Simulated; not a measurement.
# Infrared and Raman spectrum of ZrS₂ from first principles

ZrS₂ (space group P3̄m1, No. 164); a = 3.596 Å and c = 5.652 Å. The modes were computed with LDA by linear response. Each line is drawn with a width of 6 cm⁻¹, chosen for the plot; the lines are those of transverse modes, and the longitudinal ones of polar modes lie higher.

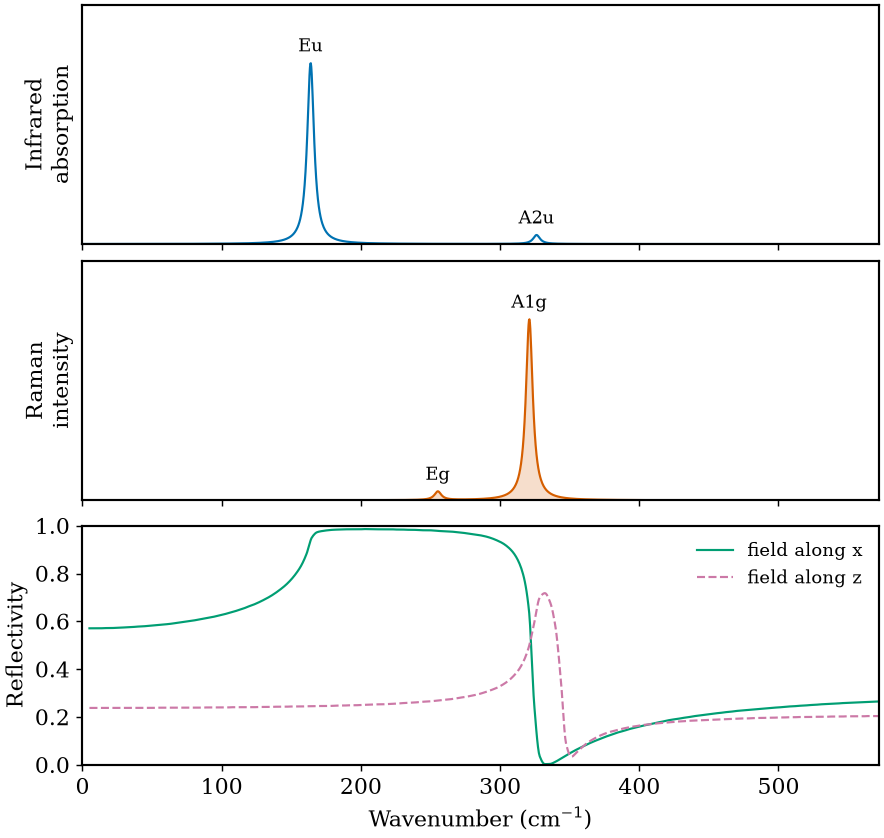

The primitive cell has three atoms, so there are 6 optical modes at the zone centre; they fall on four frequencies. The strongest infrared line is the Eu one at 163.9 cm⁻¹. In the Raman spectrum the A1g mode at 321.0 cm⁻¹ stands out. No mode appears in both spectra, as must be in a crystal with inversion symmetry. With the field along x more than 80 % of the light is reflected from about 155 to 315 cm⁻¹: the reststrahlen band. The reflectivity treats each mode as an oscillator whose damping is assumed to be 2 % of its frequency.

| frequency (cm⁻¹) | modes | symmetry | infrared (strongest = 100) | Raman (strongest = 100) |
| --- | --- | --- | --- | --- |
| 163.9 | 2 | Eu | 100 | 0 |
| 255.3 | 2 | Eg | 0 | 4.8 |
| 321.0 | 1 | A1g | 0 | 100 |
| 326.2 | 1 | A2u | 5.0 | 0 |

Run time: 5.8 min on 8 threads of Intel Xeon at 2.70GHz, shared host (DFPT phonons and Raman tensors, LDA, ZrS2, 3 atoms, k-mesh 9×9×6, cutoff 952.4 eV).
